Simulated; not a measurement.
# Grüneisen parameters and expansion of TlCl (Pm-3m)

Wanted: mode Grüneisen parameters of TlCl and a free-energy fit over volumes.

Method: DFT PBE, scalar-relativistic, plane waves, PAW.

The database entry behind the starting cell differs from later determinations by our own check (0.1 to 0.3 % short, probably kX units), so it need not match the best structure at ambient conditions.

## (1) The starting structure

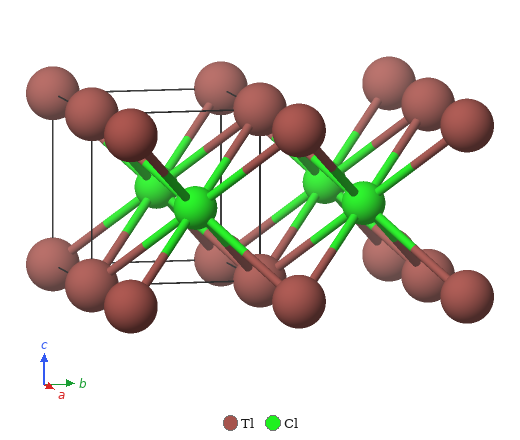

Start, viewed slightly off an axis; thallium brown, chlorine green. 2×2×1 cells are drawn. Some periodic images of atoms are drawn too.

## (2) Probe on a coarse mesh

Before spending time, one coarse run tells the gap and the pressure of the starting cell.

File input.yaml:

```yaml
crystal:
  lattice:
    - [3.834, 0.0, 0.0]
    - [0.0, 3.834, 0.0]
    - [0.0, 0.0, 3.834]
  atoms:
    - { symbol: Tl, position: [0.0, 0.0, 0.0] }
    - { symbol: Cl, position: [0.5, 0.5, 0.5] }
kpoints:
  mp_grid: { grid: [6, 6, 6] }
hamiltonian:
  xc: pbe
scf:
  occupations: { method: gaussian, width: 0.1 }
output:
  forces: true
  stress: true
  eigenvalues: true
```

The run is started by

```
$ dft run input.yaml --threads 2 --pin off --max-ram 5120MiB --backend cpu --events-out ev --progress --plain --runs-dir out
```

Numbers of over 12 decimals in the logs are rounded to 6 here.

Output:

```text
Engine: dft, aarch64-unknown-linux-gnu
Pseudopotentials: kind: paw
Pseudopotential: Tl, paw, valence charge 13, recommended cutoff 420 eV (normal), Tl.paw
Pseudopotential: Cl, paw, valence charge 7, recommended cutoff 420 eV (normal), Cl.paw
Functional definition: PBE
  parameter kappa = 0.804
  parameter beta = 0.066725
  exchange = pbe_x(kappa = kappa, mu = beta*pi^2/3)
  correlation = pbe_c(beta = beta)
Crystal: 2 atoms, lattice volume = 56.358 Å³
Basis set: ecut = 420 eV, 1141 PW (Γ), exchange–correlation on 54×54×54 points (8 copies of the dense FFT grid, shifted against one another)
Bands: 14, of which v1, the nominal top of the filled ones, is band 10 counted from 1 (9 counted from 0)
Symmetry: 48 space group operations
Space group: Pm-3m (ITA 221), of the structure as read, at distance tolerance 3.8e-5 Å
k-points: 20 of 216
Non-local potential: Tl, projectors of the file, l = 0: 2, l = 1: 2, l = 2: 2, l = 3: 1
Non-local potential: Cl, projectors of the file, l = 0: 2, l = 1: 2, l = 2: 2
PAW form: soft (Blöchl's): semilocal exchange-correlation on the pseudo side does not see the compensation charge
PAW one-centre angular grid: Tl, 590 points (default); XC on 64 Gauss nodes
PAW one-centre angular grid: Cl, 110 points (default); XC on 64 Gauss nodes
Initial density: superposition of atomic densities (neutral atoms: chi_scale 0, normalization atom), corrected by the library's trained network
Initial wavefunctions: pseudopotential atomic-orbital guess
Functional: x = pbe(κ = 0.804, μ = 0.219515), c = pbe(β = 0.066725)
SCF iter   1: F=—  HF=-12525.599185 eV  |F-HF|=—  |Δ(HF+E_count)|=         —  Δρ=4.59e-4  dr2=9.86e-5  ethr=1.77e-3  ⟨swp⟩=5.8  Hψ=1543  notcnv=0
preconditioner: auto → none  [insulator: Δε(μ)=2.064 eV  Ē_g=13.440 eV  σ=0.100 eV  W_gap=1.00  n_scr=6 (ndim 8)  ℏωp=22.1 eV  f_vac=0.000  D(μ)=0.00/eV (n_scr^D=0)  ε∞_Penn≈3.7]
SCF iter   2: F=—  HF=-12525.598514 eV  |F-HF|=—  |Δ(HF+E_count)|=   6.71e-4  Δρ=9.33e-4  dr2=9.26e-4  ethr=4.93e-7  ⟨swp⟩=3.0  Hψ=701  notcnv=0
SCF iter   3: F=—  HF=-12525.598352 eV  |F-HF|=—  |Δ(HF+E_count)|=   1.62e-4  Δρ=6.05e-4  dr2=3.89e-4  ethr=4.93e-7  ⟨swp⟩=2.0  Hψ=480  notcnv=0
SCF iter   4: F=—  HF=-12525.598265 eV  |F-HF|=—  |Δ(HF+E_count)|=   8.70e-5  Δρ=2.61e-4  dr2=6.99e-5  ethr=4.93e-7  ⟨swp⟩=2.0  Hψ=480  notcnv=0
SCF iter   5: F=—  HF=-12525.598258 eV  |F-HF|=—  |Δ(HF+E_count)|=   7.17e-6  Δρ=1.72e-4  dr2=1.98e-5  ethr=3.49e-7  ⟨swp⟩=2.0  Hψ=480  notcnv=0
SCF iter   6: F=—  HF=-12525.598281 eV  |F-HF|=—  |Δ(HF+E_count)|=   2.32e-5  Δρ=2.82e-4  dr2=7.92e-5  ethr=9.91e-8  ⟨swp⟩=2.0  Hψ=480  notcnv=0  recentre
SCF iter   7: F=—  HF=-12525.598260 eV  |F-HF|=—  |Δ(HF+E_count)|=   2.10e-5  Δρ=1.12e-4  dr2=1.24e-5  ethr=9.91e-8  ⟨swp⟩=2.0  Hψ=480  notcnv=0
SCF iter   8: F=—  HF=-12525.598257 eV  |F-HF|=—  |Δ(HF+E_count)|=   3.32e-6  Δρ=4.04e-5  dr2=1.68e-6  ethr=6.18e-8  ⟨swp⟩=1.9  Hψ=348  notcnv=0
SCF iter   9: F=—  HF=-12525.598256 eV  |F-HF|=—  |Δ(HF+E_count)|=   4.78e-7  Δρ=1.12e-5  dr2=1.26e-7  ethr=8.39e-9  ⟨swp⟩=2.0  Hψ=327  notcnv=0
SCF iter  10: F=-12525.598256 eV  HF=-12525.598256 eV  |F-HF|=5.46e-12  |Δ(HF+E_count)|=   3.55e-8  Δρ=1.83e-7  dr2=9.80e-12  ethr=5.00e-10  ⟨swp⟩=4.0  Hψ=906  notcnv=0
SCF 1 converged in 10 iterations: F = -12525.598256 eV  dr2 = 9.80e-12
  greatest PAW one-centre occupation: 0.967 electrons in one spin orbital (limit 2), on the Tl atom at site 0 (counted from 0), in its partial waves of l = 2
SCF converged after 10 iterations
Free energy (F): -12525.598256 eV
Harris-Foulkes:  -12525.598256 eV  (|F-HF|=5.46e-12)
Internal energy: -12525.598256 eV  (E = F + TS)
E sigma→0 (E₀):  -12525.598256 eV
Fermi energy:    6.254441 eV
--- Per-component energies (eV) ---
  E_band       = -38.678562
  E_kinetic    = 492.402875
  E_local      = -1191.408681  (includes V_loc(G=0)·N_el)
  E_nonlocal   = 346.413876
  E_hartree    = 422.036280
  E_xc         = -338.478319
  E_vxc        = -264.502120  (∫ρ·V_xc dr)
  E_paw        = -10820.950559  (= ΣΔE_a)
  E_vpaw       = -265.657177  (= ΣTr[D̂ρ^β])
  E_aug_tail   = 0.000124  (compensation charges beyond the density's cutoff)
  E_ewald      = -1435.613851
  E_smearing   = -0.000000  (= −TS)
  E_closure    = -0.000000  (closes the sum)
  Σ components = -12525.598256   (vs F -12525.598256, Δ=0.00e0)
--- Forces (eV/Å), atoms counted from 1 ---
  atom   1  Tl    -0.00000000     0.00000000    -0.00000000
  atom   2  Cl     0.00000000     0.00000000    -0.00000000
  max |Σ_I F_I| component: 1.87e-30 eV/Å
--- Stress (GPa, compression-positive) ---
        1.293478       0.000000       0.000000
        0.000000       1.293478       0.000000
        0.000000       0.000000       1.293478
  P = ⅓ Tr σ = 1.2935 GPa (12.935 kbar)
--- Band table (eV; the first three rows and the last of 20) ---
  k-point 0: bands = [... 6 lower, 0.6618, 3.6828, 3.6828, 3.6828, 13.0062, 13.0062, 13.0344, 13.0344]
  k-point 1: bands = [... 6 lower, 0.4206, 3.7847, 3.7847, 3.9116, 10.8558, 12.7132, 12.7132, 13.1716]
  k-point 2: bands = [... 6 lower, -0.0236, 4.0001, 4.0001, 4.5735, 8.5494, 12.0787, 12.0787, 13.6074]
  k-point 19: bands = [... 6 lower, 3.0662, 3.1929, 3.1929, 3.1929, 7.7492, 7.7492, 7.7492, 18.0493]
```

It took 1.1 s on 2 threads of Arm Neoverse V2, shared host; peak memory 0.28 GiB; 1.6 s of CPU time.

Numbers from this step:

* pressure: 1.293 GPa
* gap on the k-mesh: 2.075 eV
* volume per atom: 28.18 Å³

The start is under 1.3 GPa at this level and looks like an insulator or semiconductor on this mesh.

## (3) Finding the static equilibrium

Phonons are second derivatives about a minimum, so cell and atoms are relaxed first, inside the symmetry of the start.

input.yaml, the sections that differ from step 2:

```yaml
kpoints:
  mp_grid: { grid: [8, 8, 8] }
scf:
  occupations: { method: gaussian, width: 0.02 }
output:
  forces: true
  stress: true
  eigenvalues: true
  write_density: true
  write_potential: true
  elf: true
  volumetric_format: npy
relax:
  adjacent_minimum: "off"
  f_tol: 0.005
  max_steps: 80
  cell: { stress_tol: 0.05 }
# crystal, hamiltonian: as in step 2
```

Output:

```text
[...]
Crystal: 2 atoms, lattice volume = 56.358 Å³
Basis set: ecut = 420 eV, 1141 PW (Γ), exchange–correlation on 54×54×54 points (8 copies of the dense FFT grid, shifted against one another)
Bands: 14, of which v1, the nominal top of the filled ones, is band 10 counted from 1 (9 counted from 0)
Symmetry: 48 space group operations
[...]
k-points: 35 of 512
[...]
SCF iter   1: F=—  HF=-12525.599466 eV  |F-HF|=—  |Δ(HF+E_count)|=         —  Δρ=4.56e-4  dr2=9.73e-5  ethr=1.77e-3  ⟨swp⟩=6.3  Hψ=2755  notcnv=0
[...]
SCF iter   9: F=-12525.598580 eV  HF=-12525.598580 eV  |F-HF|=6.54e-8  |Δ(HF+E_count)|=   3.21e-7  Δρ=9.06e-6  dr2=8.24e-8  ethr=5.00e-10  ⟨swp⟩=6.3  Hψ=2957  notcnv=0
SCF 1 converged in 9 iterations: F = -12525.598580 eV  dr2 = 8.24e-8
[...]
relax step   1: F+E_penalty+E_count = -12525.59857988 eV  Δ(F+E_penalty+E_count) = +0.000e0 eV  max|allowed force component| = 1.284e-29 eV/Å  Δτ_max = 0.0000 Å  P = +1.288 GPa  Ω = 56.358 Å³  (9 SCF iters, dr2 threshold 1.00e-7 eV, accepted)
Crystal: 2 atoms, lattice volume = 58.100 Å³
[...]
iter 1 solved again at ethr=1.07e-5 eV; its pass at ethr=3.10e-3 eV (dr2=2.15e-3 eV) is discarded
[...]
SCF iter   5: F=-12525.607814 eV  HF=-12525.607814 eV  |F-HF|=3.62e-8  |Δ(HF+E_count)|=   1.08e-7  Δρ=7.43e-6  dr2=2.17e-8  ethr=1.00e-9  ⟨swp⟩=8.6  Hψ=3309  notcnv=0
SCF 2 converged in 5 iterations: F = -12525.607814 eV  dr2 = 2.17e-8
relax step   2: F+E_penalty+E_count = -12525.60781448 eV  Δ(F+E_penalty+E_count) = -9.235e-3 eV  max|allowed force component| = 5.218e-31 eV/Å  Δτ_max = 0.0000 Å  P = +0.482 GPa  Ω = 58.100 Å³  energy of the carried Pulay correction = -2.498e-4 eV  (5 SCF iters, dr2 threshold 2.00e-7 eV, accepted)
Crystal: 2 atoms, lattice volume = 59.193 Å³
Basis set: ecut = 420 eV, 1189 PW (Γ), exchange–correlation on 54×54×54 points (8 copies of the dense FFT grid, shifted against one another)
[...]
SCF iter   4: F=-12525.609437 eV  HF=-12525.609437 eV  |F-HF|=3.67e-8  |Δ(HF+E_count)|=   2.53e-6  Δρ=1.28e-5  dr2=1.22e-7  ethr=1.00e-9  ⟨swp⟩=6.7  Hψ=3300  notcnv=0
SCF 3 converged in 4 iterations: F = -12525.609437 eV  dr2 = 1.22e-7
relax step   3: F+E_penalty+E_count = -12525.60943703 eV  Δ(F+E_penalty+E_count) = -1.623e-3 eV  max|allowed force component| = 7.478e-31 eV/Å  Δτ_max = 0.0000 Å  P = +0.046 GPa  Ω = 59.193 Å³  energy of the carried Pulay correction = -4.003e-4 eV  (4 SCF iters, dr2 threshold 2.00e-7 eV, accepted)
[...]
SCF iter   1: F=—  HF=-12525.609841 eV  |F-HF|=—  |Δ(HF+E_count)|=         —  Δρ=7.26e-5  dr2=6.80e-7  ethr=5.57e-6  ⟨swp⟩=2.8  Hψ=3935  notcnv=0
eigensolver tolerance schedule: the retry pair's looser diagonalisation over-reported the residual by 1637.21 of it (diagonalisation noise at an unbounded share of the residual, at the tolerance the schedule requests for it); recorded, not acted on — ethr = c·dr2/N_el stays at c = 1.0e-1
[...]
SCF iter   2: F=—  HF=-12525.609839 eV  |F-HF|=—  |Δ(HF+E_count)|=   1.49e-6  Δρ=3.53e-5  dr2=1.63e-7  ethr=3.40e-9  ⟨swp⟩=2.2  Hψ=824  notcnv=0
[...]
SCF iter   6: F=-12525.609841 eV  HF=-12525.609841 eV  |F-HF|=5.46e-12  |Δ(HF+E_count)|=  1.76e-10  Δρ=4.96e-8  dr2=1.19e-12  ethr=1.00e-12  ⟨swp⟩=5.9  Hψ=2124  notcnv=0
SCF 4 converged in 6 iterations: F = -12525.609841 eV  dr2 = 1.19e-12
relax step   4: F+E_penalty+E_count = -12525.60984051 eV  Δ(F+E_penalty+E_count) = -4.035e-4 eV  max|allowed force component| = 9.532e-31 eV/Å  Δτ_max = 0.0000 Å  P = +0.045 GPa  Ω = 59.193 Å³  stress off target by 4.46e-2 GPa  SCF on the basis re-selected at this cell (its energy is not comparable with the rows above)  (6 SCF iters)
basis re-selected at this cell: Δ(F+E_penalty+E_count) = -4.035e-4 eV, ΔP = -0.001 GPa vs the last step (what re-selecting the basis moved, of the pressure what is left beyond the Pulay correction that the steps carried, after the strain that the cell walked since its last selection, with what the two solves' SCF thresholds leave and, on support functions, any second-order correction that the steps lacked; it is no m [...]
SCF converged after 6 iterations
Free energy (F): -12525.609841 eV
[...]
Internal energy: -12525.609841 eV  (E = F + TS)
E sigma→0 (E₀):  -12525.609841 eV
Fermi energy:    5.656905 eV
[...]
--- Stress (GPa, compression-positive) ---
        0.044641      -0.000000      -0.000000
       -0.000000       0.044641      -0.000000
       -0.000000      -0.000000       0.044641
  P = ⅓ Tr σ = 0.0446 GPa (0.446 kbar)
--- Band table (eV; the first three rows and the last of 35) ---
  k-point 0: bands = [... 6 lower, 0.1218, 3.2504, 3.2504, 3.2504, 12.1948, 12.1948, 12.1948, 12.4721]
  k-point 1: bands = [... 6 lower, 0.0116, 3.3037, 3.3037, 3.3521, 10.7339, 12.0355, 12.0355, 12.5696]
  k-point 2: bands = [... 6 lower, -0.2475, 3.4368, 3.4368, 3.6728, 8.9736, 11.6474, 11.6474, 12.8480]
  k-point 34: bands = [... 6 lower, 2.3546, 2.7784, 2.7784, 2.7784, 7.2713, 7.2713, 7.2713, 17.1352]
--- Relaxed structure (3 steps of the walk, 3 accepted, 1 SCFs on fresh bases) ---
  F+E_penalty+E_count = -12525.60984051 eV   max|allowed force component| = 9.532e-31 eV/Å   (the final SCF, on the basis selected at the relaxed cell)
  cell:  # Å, volume = 59.1934 Å³
    - [3.897244, 0, 0]
    - [0, 3.897244, 0.0]
    - [0, 0.0, 3.897244]
  atoms:
    - { symbol: Tl, position: [0, 0, 0] }
    - { symbol: Cl, position: [0.5, 0.5, 0.5] }
```

The job ended after 3.5 s (2 threads; peak memory 0.33 GiB; 6.6 s of CPU time).

Relaxation path:

```
step  energy less that of the first step (eV)  largest force component (eV/Å)  pressure (GPa)  volume (Å³)
   1                                   0.0000                          0.0000            1.29        56.36
   2                                  -0.0092                          0.0000            0.48        58.10
   3                                  -0.0109                          0.0000            0.05        59.19
  4*                                  -0.0113                          0.0000            0.04        59.19
```

Relaxation steps marked * repeat the geometry before them on a plane-wave basis chosen anew for their cell, so energy and pressure can jump there.

Forces are held to the 48 operations that the run works with; a distortion that breaks them can't arise in this run.

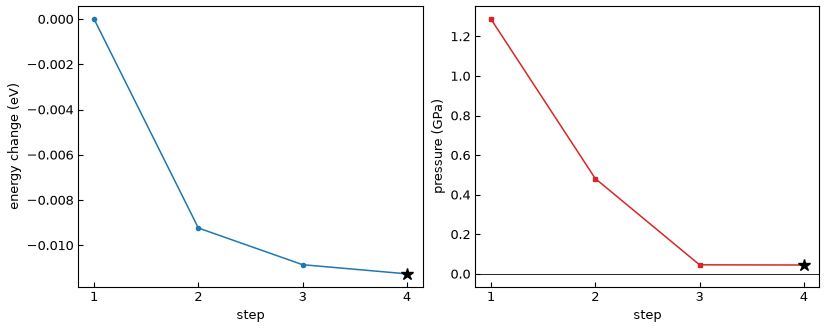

Energy and pressure along the relaxation. Stars mark steps on a basis chosen anew.

```
conventional cell, symmetrised  before  after  change
                         a (Å)   3.834  3.897  +1.6 %
                         b (Å)   3.834  3.897  +1.6 %
                         c (Å)   3.834  3.897  +1.6 %
              volume (Å³/atom)   28.18  29.60  +5.0 %
```

The relaxed structure:

```xyz
2
Lattice="3.8972 0.0000 0.0000 0.0000 3.8972 0.0000 0.0000 0.0000 3.8972" Properties=species:S:1:pos:R:3 pbc="T T T"
Tl    0.0000    0.0000    0.0000
Cl    1.9486    1.9486    1.9486
```

Numbers from this step:

```
pressure          : 0.04464 GPa
gap on the k-mesh : 2.193 eV
volume per atom   : 29.60 Å³
```

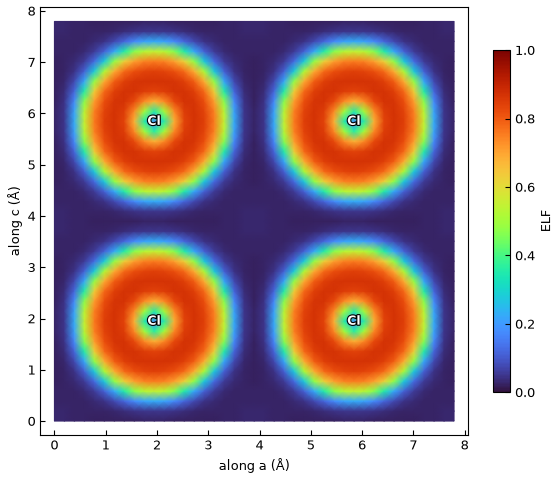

ELF in the ac plane at fractional y = 0.500, with atoms of Cl within 0.2 Å of it. It is the smooth field of the valence electrons, not physical close to the nuclei.

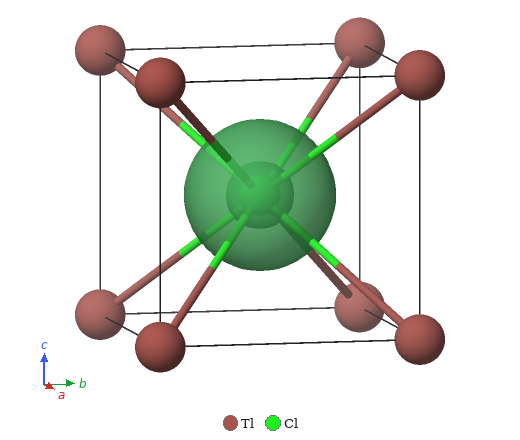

Surface of ELF = 0.79.

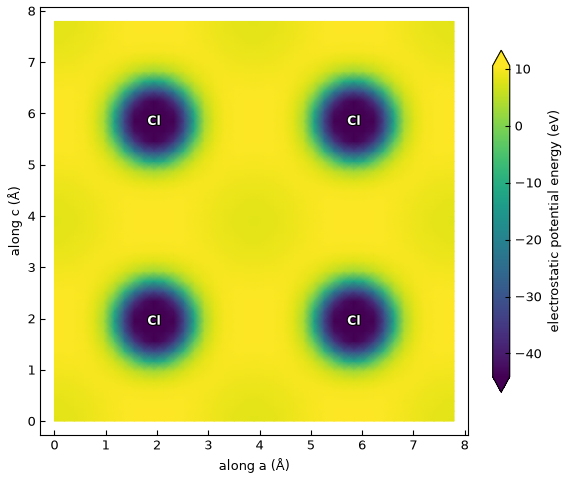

Electrostatic potential energy in the ac plane at fractional y = 0.500, with atoms of Cl within 0.2 Å of it. With pseudopotentials it is smooth inside the atoms' cores, unlike the true potential.

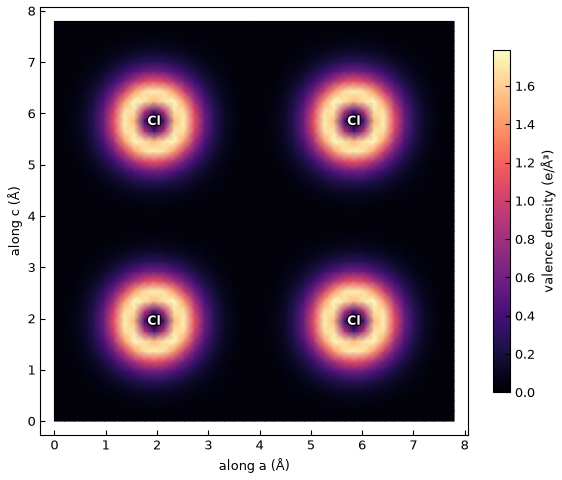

Valence density in the ac plane at fractional y = 0.500, with atoms of Cl within 0.2 Å of it. It is the smooth field of the valence electrons, not physical close to the nuclei.

The relaxation ends with a pressure of 0.04 GPa.

## (4) Tight relaxation

The relaxation is repeated with tighter thresholds on force and stress, since phonons are sensitive to what is left; a change of mesh or smearing in the input moves the cell too.

File input.yaml:

```yaml
crystal:
  lattice:
    - [3.8972444936, 0.0, 0.0]
    - [0.0, 3.8972444936, 0.0]
    - [0.0, 0.0, 3.8972444936]
  atoms:
    - { symbol: Tl, position: [0.0, 0.0, 0.0] }
    - { symbol: Cl, position: [0.5, 0.5, 0.5] }
kpoints:
  mp_grid: { grid: [8, 8, 8] }
hamiltonian:
  xc: pbe
scf:
  occupations: { method: fixed }
output:
  forces: true
  stress: true
  eigenvalues: true
relax:
  adjacent_minimum: "off"
  f_tol: 0.001
  max_steps: 60
  cell: { stress_tol: 0.01 }
```

Output:

```text
[...]
Crystal: 2 atoms, lattice volume = 59.193 Å³
Basis set: ecut = 420 eV, 1189 PW (Γ), exchange–correlation on 54×54×54 points (8 copies of the dense FFT grid, shifted against one another)
Bands: 14, of which v1, the nominal top of the filled ones, is band 10 counted from 1 (9 counted from 0)
Symmetry: 48 space group operations
[...]
k-points: 35 of 512
[...]
k-point 2: bands = [... 6 lower, -0.2651, 3.4190, 3.4190, 3.6524, 8.9468, 11.6176, 11.6176, 12.8274]
  k-point 34: bands = [... 6 lower, 2.3263, 2.7621, 2.7621, 2.7621, 7.2523, 7.2523, 7.2523, 17.0990]
--- Relaxed structure (3 steps of the walk, 3 accepted, 1 SCFs on fresh bases) ---
[...]
cell:  # Å, volume = 59.3115 Å³
    - [3.899837, 0, 0]
    - [0, 3.899837, 0]
    - [0, 0, 3.899837]
  atoms:
    - { symbol: Tl, position: [0, 0, 0] }
    - { symbol: Cl, position: [0.5, 0.5, 0.5] }
[key lines of the parts left out:]
SCF converged after 9 iterations
Free energy (F): -12525.609849 eV
Fermi energy:    4.534562 eV
P = ⅓ Tr σ = 0.0003 GPa (0.003 kbar)
```

It took 3.3 s on 2 threads; peak memory 0.32 GiB.

Little changed from the start: no atom moved by 0.005 Å and no cell edge by 0.1 %.

Numbers from this step:

| Property | Result |
| --- | --- |
| pressure | 2.73e-4 GPa |
| gap on the k-mesh | 2.198 eV |
| volume per atom | 29.66 Å³ |

The residual pressure is 2.7e-4 GPa, small enough for phonons.

(Part 1 of 3 ends here.)

[Logs are printed without paths, hosts, clocks, repeated set-up lines and the standing remarks that a program may print on its own settings, such as how far it seeks lower states.]

[Hosts, paths, dates, database ids (printed as entryN), source tags and the programs' standing remarks are cut or masked in the printed files.]

[A step with changed settings may run another functional than the one named; its input shows which.]

[Of the runs on displaced cells, only some may be shown.]
